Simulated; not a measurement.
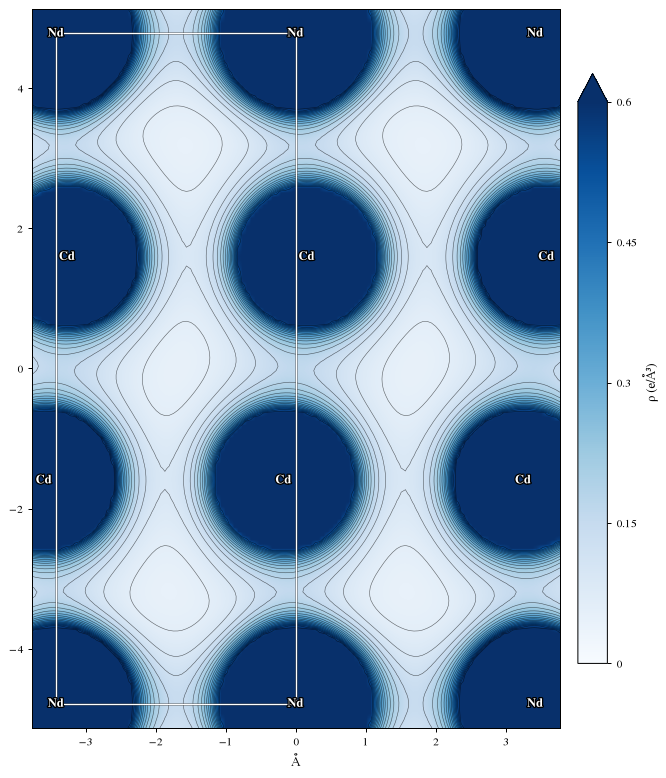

*NdCd₂. Valence pseudo-density on the (110) plane of the conventional cell.*

Space group P-3m1; a structure from a database of computed crystals, not necessarily the ambient phase; the SCF solution may not be the lowest one; no Hubbard U on the f states and no spin–orbit coupling; the program warned that a lower state may break the symmetry and an open shell was started evenly filled; spin-polarised.

The calculation used an electronic-structure code Kohn-Sham DFT of a periodic cell, PBE, built-in PAW.

Core electrons are frozen (PAW), and the valence fields are smoothed inside the atomic spheres.

```
Nd Cd
1.0
     5.52389    0.00000    0.00000
    -2.76195    4.78383    0.00000
     0.00000    0.00000    3.42024
Nd Cd
1 2
Direct
  0.00000 0.00000 0.00000
  0.66667 0.33333 0.04850
  0.33333 0.66667 0.95150
```

### Read the bonding off the picture.

The plane passes through Nd and Cd nuclei.
Nd–Cd (3.19 Å): ρ at the midpoint is about 0.16 e/Å³.
Cd–Cd (3.21 Å): ρ is about 0.16 e/Å³ halfway.
Nd–Nd (3.42 Å): the density is about 0.14 e/Å³ at the midpoint.
Cd–Cd (3.42 Å): the density is about 0.09 e/Å³ at the midpoint.
Between the atoms the lowest density in this plane is 0.05 e/Å³.

### How are the moments arranged in this solution?

Parallel moments, as they must be, since the calculation's own cell holds one magnetic site; site moments Nd: +3.7 μB in one cell of 3 atoms.

The PBE single point behind this (3 atoms in its input) took 53 s of wall time on 2 threads of Arm Neoverse V1, with a peak memory of 0.52 GiB. The command was `dft run input.yaml --threads 2 --pin off --max-ram 5120MiB --backend cpu --events-out ev --progress --plain --runs-dir out`. The host was shared with other jobs. The program was a development build.
